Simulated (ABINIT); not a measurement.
# Electron bands of BeTe

BeTe in the cubic space group F4̄3m; a = 5.540 Å. The bands below were taken from an LDA calculation by ABINIT (a plane-wave cutoff of 1034 eV). Dots are the computed points. Zero is the top of the valence band.

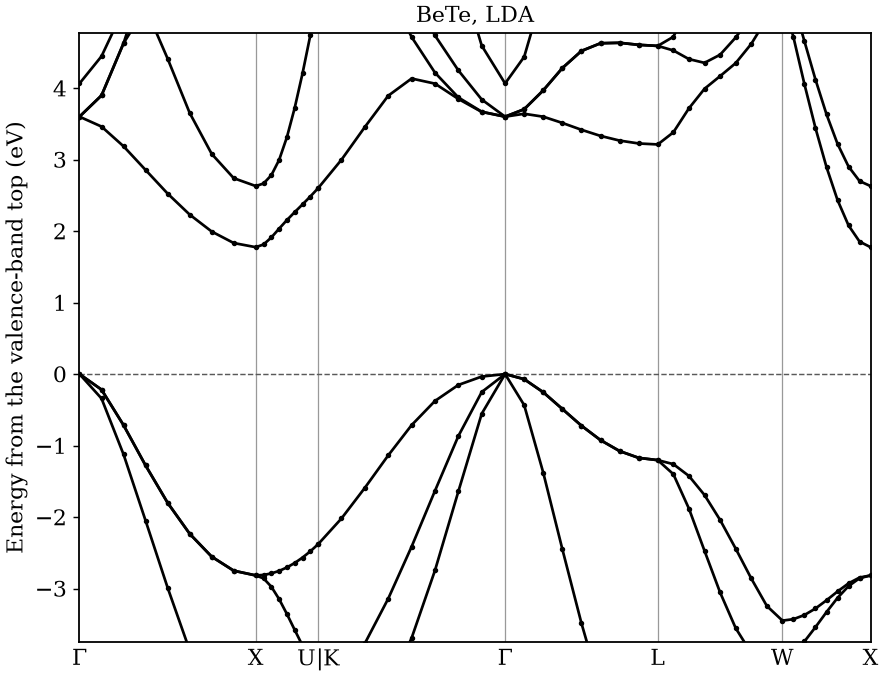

**Where on the path does the valence band peak?** At Γ.

**Where is the bottom of the conduction band?** At X.

**Is the gap on this path direct, and how large is it?** Indirect, 1.77 eV; the smallest vertical gap is 3.60 eV.

LDA as a rule gives too small a gap, so the measured one is probably larger. Spin–orbit coupling is left out; with Te in the crystal it would split and shift some of these bands, gaps included.

Measured cost of this study's runs, whether or not they are used above (ABINIT, LDA, BeTe, 2 atoms, cutoff 38 Ha), all on 1 thread of Arm Neoverse V2, shared host:

| run | k-mesh | wall time |
| --- | --- | --- |
| SCF | 6×6×6 | 20 s |
| bands | – | 32 s |

Each time is that of one step. Some steps read the files of earlier runs, which need not all be listed here.
